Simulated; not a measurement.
# Quasiparticle gap of InSe (layers cut from the bulk crystal), part 2 of 3

How far does one-shot GW move the PBE gap of InSe (layers cut from the bulk crystal)?

PBE, then G0W0 on it, plane waves, PAW. Known limits of the many-body steps: finite bands, screening cutoff and k mesh; no spin-orbit coupling in G0W0; d shells not analysed; screening cutoff under 40 eV in some runs.

So far. Step 2 (Relaxation): The program's warnings for this run: band table not solved further.

**3. Bands along the symmetry lines**

Levels along a band path and on the mesh show where this functional puts the band edges.

This step: DFT, PBE, plane waves, PAW.

The cell differs from the one that the last finished run ended in (c 55.900 → 50.600 Å).

Contents of input.yaml:

```yaml
crystal:
  lattice:
    - [4.0332661517, 0.0, 0.0]
    - [-2.0166330758, 3.4929109476, 0.0]
    - [0.0, 0.0, 50.6]
  atoms:
    - { symbol: Se, position: [0.3333333333, 0.6666666667, 0.3646777383] }
    - { symbol: In, position: [0.6666666667, 0.3333333333, 0.3901887342] }
    - { symbol: In, position: [0.6666666667, 0.3333333333, 0.4454208876] }
    - { symbol: Se, position: [0.3333333333, 0.6666666667, 0.4708554273] }
    - { symbol: Se, position: [0.6666666667, 0.3333333333, 0.5291778991] }
    - { symbol: In, position: [0.0, 0.0, 0.5545785117] }
    - { symbol: In, position: [0.0, 0.0, 0.6098095269] }
    - { symbol: Se, position: [0.6666666667, 0.3333333333, 0.6353222617] }
  periodic: [true, true, false]
kpoints:
  mp_grid: { grid: [6, 6, 1] }
  band_path:
    path:
      - [0, 0, 0]
      - [0.5, 0, 0]
      - [0.3333333333333, 0.3333333333333, 0]
      - [0, 0, 0]
    npoints: 10
hamiltonian:
  xc: pbe
scf:
  occupations: { method: fermi_dirac, width: 0.02 }
  n_extra_bands: 6
output:
  eigenvalues: true
  forces: true
  stress: true
  write_density: true
  write_potential: true
  elf: true
  volumetric_format: npy
```

The run is started by

```
$ dft run input.yaml --threads 3 --pin off --max-ram 92160MiB --backend cuda --events-out ev --progress --plain --runs-dir out --devices 1 --max-vram 13GiB
```

Numbers of over 12 decimals in the logs are rounded to 6 here.

Log:

```text
[...]
GPUs: using 1 of 1 available (devices: 1).
[...]
GPU FFT provider: cuFFT
GPU libraries: cuBLAS 13.8.2, cuFFT 12.4.0, cuSOLVER 12.3.4
Crystal: 8 atoms, lattice volume = 712.845 Å³
Basis set: ecut = 420 eV, 13993 PW (Γ), exchange–correlation on 54×54×720 points (8 copies of the dense FFT grid, shifted against one another)
Bands: 64, of which v1, the nominal top of the filled ones, is band 58 counted from 1 (57 counted from 0)
Symmetry: 6 space group operations
[...]
k-points: 7 of 36 (time reversal used)
[...]
GPU buffer pool allocated for 262440 grid points (all kernels)
[...]
SCF iter   1: F=—  HF=-44271.810454 eV  |F-HF|=—  |Δ(HF+E_count)|=         —  Δρ=1.18e-3  dr2=7.25e-2  ethr=1.77e-3  ⟨swp⟩=10.0  Hψ=2248  notcnv=0
[...]
SCF iter  10: F=-44271.801271 eV  HF=-44271.801271 eV  |F-HF|=6.69e-8  |Δ(HF+E_count)|=   1.56e-8  Δρ=2.57e-6  dr2=8.63e-8  ethr=8.62e-11  ⟨swp⟩=20.3  Hψ=4509  notcnv=0
SCF 1 converged in 10 iterations: F = -44271.801271 eV  dr2 = 8.63e-8
[...]
NSCF: frozen V_eff on 31 k-points
SCF converged after 10 iterations
Free energy (F): -44271.801271 eV
[...]
Internal energy: -44271.801271 eV  (E = F + TS)
E sigma→0 (E₀):  -44271.801271 eV
Fermi energy:    -5.117683 eV
[...]
--- Forces (eV/Å), atoms counted from 1 ---
  atom   1  Se     0.00000000    -0.00000000    -0.07637330
  atom   2  In    -0.00000000     0.00000000    -0.06627218
  atom   3  In    -0.00000000     0.00000000    -0.00400183
  atom   4  Se     0.00000000    -0.00000000    -0.02337283
  atom   5  Se     0.00000000    -0.00000000     0.01975420
  atom   6  In    -0.00000000     0.00000000     0.00766969
  atom   7  In    -0.00000000     0.00000000     0.06609643
  atom   8  Se     0.00000000     0.00000000     0.07649525
  max |Σ_I F_I| component: 4.57e-6 eV/Å
--- 2D stress c σ (N/m, compression-positive) ---
        2.537037      -0.000000       0.000000
       -0.000000       2.537037       0.000000
        0.000000       0.000000       0.000000
  P = ½ c Tr σ = 2.5370 N/m
--- Band table (eV; the first three rows and the last of 7) ---
  k-point 0: bands = [... 54 lower, -6.4078, -6.3560, -6.3560, -5.6916, -4.5949, -3.8822, -3.1677, -3.0948, ... 2 higher]
  k-point 1: bands = [... 54 lower, -6.6898, -6.6010, -6.1434, -5.6779, -3.5630, -3.3198, -2.5210, -2.4395, ... 2 higher]
  k-point 2: bands = [... 54 lower, -7.1650, -7.0431, -6.4198, -6.2627, -3.6529, -3.5204, -3.3305, -3.1618, ... 2 higher]
  k-point 6: bands = [... 54 lower, -7.3822, -7.2604, -7.0697, -6.9051, -3.4912, -3.4041, -2.9004, -2.8606, ... 2 higher]
```

Elapsed: 7.1 s, on 1 × NVIDIA H100 80GB HBM3 (shared by 6 runs) with 3 threads of AMD EPYC 7R13 (Zen 3), shared host; peak memory 1.3 GiB.

This step gave:

```
filled bands                    : 58
gap                             : 1.031 eV
valence top at                  : k = (0.067, 0.067, 0.000)
conduction bottom at            : Γ
least direct gap                : 1.097 eV
cell height                     : 50.60 Å
thickness between outer atoms   : 13.69 Å
ionisation potential (top face) : 5.627 eV
electron affinity (top face)    : 4.597 eV
```

Over mesh and path the gap is 1.031 eV, from k = (0.067, 0.067, 0.000) to k = Γ. The least direct gap found is 1.097 eV, at k = Γ. On the 6×6×1 mesh alone the same run gives 1.083 eV, so that mesh misses an edge of PBE: 1.083 − 1.031 = +0.052 eV.

Electronic bands along the path, in eV, zero at the top of the highest nominally filled band:

```csv
point,band 55,band 56,band 57,band 58,band 59,band 60,band 61,band 62
Γ,-0.78,-0.73,-0.73,-0.07,1.03,1.74,2.46,2.53
M,-1.75,-1.62,-1.31,-1.19,1.70,1.78,2.10,2.24
K,-1.76,-1.63,-1.44,-1.28,2.13,2.22,2.73,2.76
Γ,-0.78,-0.73,-0.73,-0.07,1.03,1.74,2.46,2.53
```

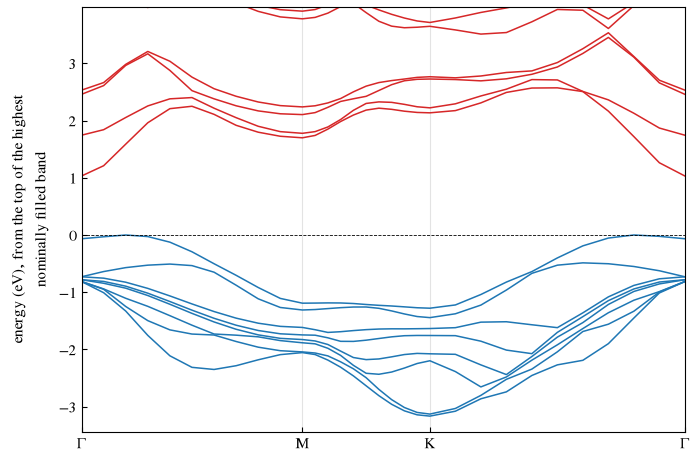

Electronic bands along the path; lines of filled and empty bands in two colours.

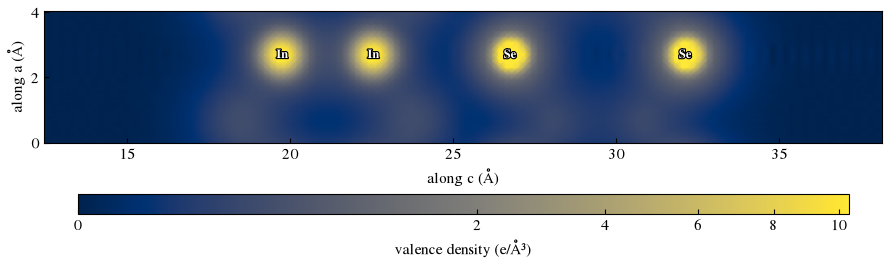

Valence density in the ca plane at fractional y = 0.333, with atoms of In and Se within 0.2 Å of it. It is the smooth field of the valence electrons, not physical close to the nuclei. The colour scale is stretched toward low values. The far vacuum is left out of the map.

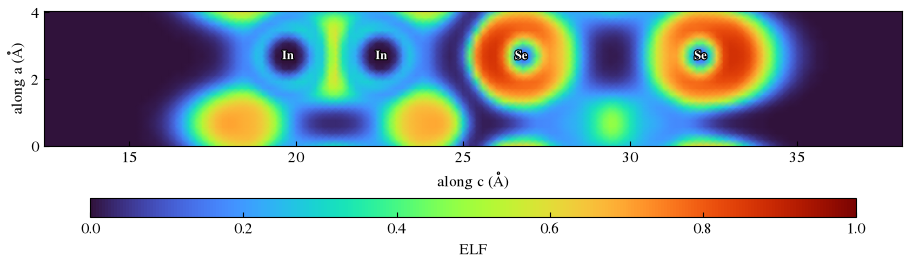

ELF in the ca plane at fractional y = 0.333, with atoms of In and Se within 0.2 Å of it. It is the smooth field of the valence electrons, not physical close to the nuclei. The far vacuum is left out of the map.

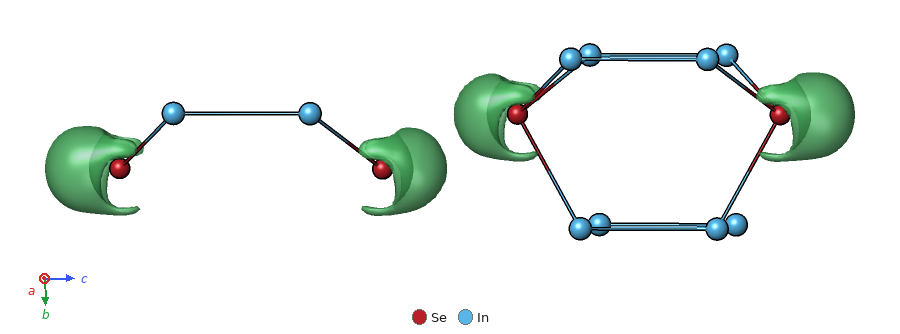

Surface of ELF = 0.8.

**4. The quasiparticle correction**

G0W0 replaces the xc potential by a self-energy built once from the orbitals of the start. Levels are corrected in the window of bands that the input names, at points of the mesh.

This step: G0W0 on PBE, plane waves, PAW.

input.yaml, the sections that differ from step 3:

```yaml
kpoints:
  mp_grid: { grid: [6, 6, 1] }
scf:
  occupations: { method: fixed }
  convergence: { dr2_threshold: 1.0e-10 }
gw:
  n_empty_bands: 947
  ecut_chi: 70.0
  qp_bands: [v2, c2]
  qp_kpoints: band_edges
  screening: { model: contour_deformation }
# crystal, hamiltonian: as in step 3
# output: removed
```

Log:

```text
GPUs: using 1 of 1 available (devices: 1).
[...]
GPU FFT provider: cuFFT
GPU libraries: cuBLAS 13.8.2, cuFFT 12.4.0, cuSOLVER 12.3.4
Crystal: 8 atoms, lattice volume = 712.845 Å³
Basis set: ecut = 420 eV, 13993 PW (Γ)
Bands: 70, of which v1, the nominal top of the filled ones, is band 58 counted from 1 (57 counted from 0)
Symmetry: 6 space group operations
[...]
k-points: 7 of 36 (time reversal used)
[...]
GPU buffer pool allocated for 262440 grid points (all kernels)
[...]
SCF iter   1: F=—  HF=-44271.809390 eV  |F-HF|=—  |Δ(HF+E_count)|=         —  Δρ=1.20e-3  dr2=7.25e-2  ethr=1.77e-3  ⟨swp⟩=6.4  Hψ=1794  notcnv=0  defer=69
[...]
SCF iter  15: F=-44271.801362 eV  HF=-44271.801362 eV  |F-HF|=0.00e0  |Δ(HF+E_count)|=  1.09e-10  Δρ=4.36e-8  dr2=3.06e-11  ethr=1.00e-12  ⟨swp⟩=20.3  Hψ=3196  notcnv=0
SCF 1 converged in 15 iterations: F = -44271.801362 eV  dr2 = 3.06e-11
[...]
the band table was solved once the SCF had ended and its energy, with any forces and stress, was formed, with the checks that follow a solve (2361 applications of the Hamiltonian). They found nothing against the state; the energy, forces and stress were not computed again (output.eigenvalues in the input reference)
[...]
G₀W₀ screening: q 1/7
[... further progress lines ...]
SCF converged after 15 iterations
Free energy (F): -44271.801362 eV
[...]
Internal energy: -44271.801362 eV  (E = F + TS)
E sigma→0 (E₀):  -44271.801362 eV
Fermi energy:    -5.677785 eV
[...]
--- Band table (eV; the first three rows and the last of 7) ---
  k-point 0: bands = [... 54 lower, -6.4078, -6.3559, -6.3559, -5.6915, -4.5948, -3.8821, -3.1677, -3.0947, ... 8 higher]
  k-point 1: bands = [... 54 lower, -6.6897, -6.6009, -6.1433, -5.6778, -3.5629, -3.3197, -2.5209, -2.4393, ... 8 higher]
  k-point 2: bands = [... 54 lower, -7.1649, -7.0430, -6.4197, -6.2625, -3.6528, -3.5203, -3.3304, -3.1617, ... 8 higher]
  k-point 6: bands = [... 54 lower, -7.3822, -7.2602, -7.0696, -6.9049, -3.4910, -3.4041, -2.9002, -2.8605, ... 8 higher]
  ° read free of the cell's end (the report's vacuum.weakly_bound_levels)
--- G₀W₀: contour deformation, 7 samples at zero and on the imaginary axis and 2 off it, 36 q-points, 947 empty bands' worth ---
  eigenvalues of the whole cell's RPA ε∞ on this k-mesh (on a slab, of 1 + 4πα/V) = 1.2839, 3.3744, 3.3744; static W/v taken at q = 0 is 0.433254
  gw.qp_kpoints: band_edges: 6 of 7 stored k-points solved, in 1 pass; an edge of the gap read off the rows below is read off those points alone
    valence top: of the k-points left out ik 5 came nearest to being solved in a further pass, in band 58 (counted from 1, as in the quasiparticle table): it holds the edge there only if its correction is more favourable than any solved in that band by at least 0.922 eV; those differ by 0.177 eV
    conduction bottom: of the k-points left out ik 5 came nearest to being solved in a further pass, in band 59 (counted from 1, as in the quasiparticle table): it holds the edge there only if its correction is more favourable than any solved in that band by at least 1.122 eV; those differ by 0.357 eV
    ik  band        ε_KS         Σx   Σc(E_QP)       V_xc       Z   E_QP_lin       E_QP  E_QP is
     0    57     -6.3559   -17.9434     1.7714   -15.6742  0.7417    -6.8600    -6.8536  root
     0    58     -5.6915   -15.2975     1.0266   -13.8347  0.7490    -6.1318    -6.1277  root
     0    59     -4.5948   -10.3834    -2.7532   -13.4877  0.7741    -4.2418    -4.2437  root
     0    60     -3.8821   -10.6341    -2.9010   -14.0004  0.7602    -3.4234    -3.4169  root
     1    57     -6.1433   -15.5834     1.4302   -13.5852  0.7409    -6.7310    -6.7112  root
     1    58     -5.6778   -16.0733     1.2469   -14.3284  0.7483    -6.1814    -6.1758  root
     1    59     -3.5629   -10.8789    -3.1123   -14.4986  0.7629    -3.0504    -3.0556  root
     1    60     -3.3197   -10.8064    -3.2356   -14.5866  0.7570    -2.7669    -2.7751  root
     2    57     -6.4197   -15.5713     1.4349   -13.5494  0.7413    -7.0175    -7.0067  root
     2    58     -6.2625   -15.6000     1.3471   -13.6848  0.7452    -6.8394    -6.8306  root
     2    59     -3.6528    -7.6528    -3.2907   -11.2463  0.7774    -3.3481    -3.3500  root
     2    60     -3.5203    -9.3522    -3.3035   -13.1068  0.7669    -3.0647    -3.0691  root
     3    57     -6.9362   -15.1159     1.5318   -12.9583  0.7375    -7.5751    -7.5620  root
     3    58     -6.8173   -15.0337     1.4454   -12.9752  0.7416    -7.4424    -7.4304  root
     3    59     -3.9274    -8.7597    -3.2011   -12.3200  0.7756    -3.5658    -3.5682  root
     3    60     -3.8491    -8.6293    -3.1543   -12.1248  0.7728    -3.5056    -3.5079  root
     4    57     -6.1530   -15.7522     1.3876   -13.7960  0.7439    -6.7319    -6.7215  root
     4    58     -6.0266   -16.0821     1.3826   -14.1558  0.7454    -6.5779    -6.5703  root
     4    59     -3.0546   -10.8500    -3.4361   -14.8695  0.7558    -2.4630    -2.4712  root
     4    60     -2.9165   -10.9436    -3.4958   -15.0388  0.7524    -2.3063    -2.3171  root
     6    57     -7.0696   -14.8472     1.4051   -12.7910  0.7453    -7.7340    -7.7207  root
     6    58     -6.9049   -15.4781     1.5238   -13.3415  0.7432    -7.5294    -7.5177  root
     6    59     -3.4910    -7.1473    -3.1792   -10.5523  0.7737    -3.2641    -3.2651  root
     6    60     -3.4041    -7.0168    -3.1717   -10.4014  0.7729    -3.1902    -3.1912  root
```

Run time: 86 s. Hardware: 1 × NVIDIA H100 80GB HBM3 (shared by 6 runs) with 3 threads; peak memory 4.2 GiB; 2 min of CPU time.

Numbers from this step:

| Property | Result |
| --- | --- |
| bands summed | 1005 |
| plane waves in the screening matrix | 951 |
| q-points in the mesh | 36 |
| G0W0 gap over the corrected points | 1.884 eV |
| k of the valence top | 0, 0, 0 |
| k of the conduction bottom | 0, 0, 0 |
| starting gap on the mesh | 1.083 eV |
| Z at the valence top | 0.7490 |
| Z at the conduction bottom | 0.7741 |
| least direct G0W0 gap over the corrected points | 1.884 eV |

Over 6 of 7 irreducible mesh points the G0W0 gap is 1.884 eV, direct, at k = Γ. The PBE gap of this run on the mesh is 1.083 eV. Other states bound it: the two that bound the G0W0 gap lie 1.097 eV apart in PBE, so state for state the correction is 1.884 − 1.097 = +0.787 eV, while gap against gap it is 1.884 − 1.083 = +0.801 eV.

Labels follow the order of the start: v1 is the top filled band, c1 the lowest empty one; levels that stay degenerate share a row, the window can cut a multiplet, doubted levels are not marked in this list, bands outside the window were not corrected, and the list may be a part of the corrected levels. The levels before and after the correction (eV, zero at the valence-band top of each column):

```
           conduction bottom  valence top
Kohn-Sham               1.08         0.00
     G0W0               1.88         0.00
```

```
           level  occupation  energy (eV)
Kohn-Sham   Γ v2           2       -0.678
Kohn-Sham   Γ v1           2       -0.014
Kohn-Sham   Γ c1           0        1.083
Kohn-Sham   Γ c2           0        1.796
     G0W0   Γ v2           2       -0.726
     G0W0   Γ v1           2        0.000
     G0W0   Γ c1           0        1.884
     G0W0   Γ c2           0        2.711
```

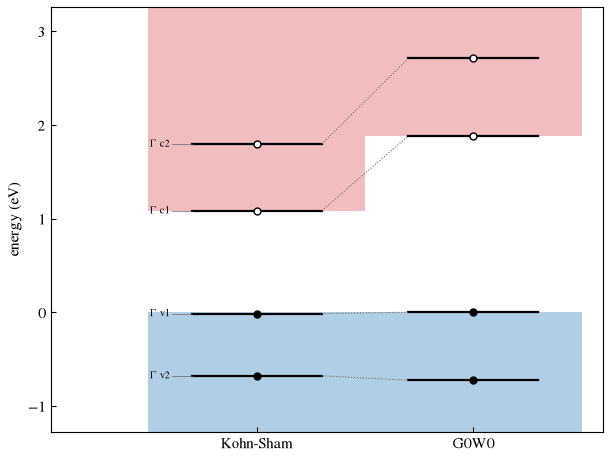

Levels before and after the correction. Shaded: valence and conduction bands. Filled marks are occupied levels, open marks empty ones.

The parts of the quasiparticle energy for the two states that bound the G0W0 gap, in eV on the run's own scale (QP = start + Σx + Σc − Vxc, with Σc at the quasiparticle energy):

```csv
edge,k,band,start,Σx,Σc,Vxc,Z,QP
valence top,Γ,58,−5.691,−15.297,1.027,−13.835,0.749,−6.128
conduction bottom,Γ,59,−4.595,−10.383,−2.753,−13.488,0.774,−4.244
```

(Part 2 of 3 ends here.)

[Paths, hosts, dates, memory and timing lines, banners, echoed tables and standing remarks are left out of the program output.]

[Logs are printed without paths, hosts, clocks, repeated set-up lines and the standing remarks that a program may print on its own settings, such as how far it seeks lower states.]

[Runs of the session that timed out or met a known fault of the program may be left out.]

[Cells called generated may have been cut or substituted from an entry of the Crystallography Open Database or the Materials Project.]

[Hosts, paths, dates, database ids (printed as entryN), source tags and the programs' standing remarks are cut or masked in the printed files.]
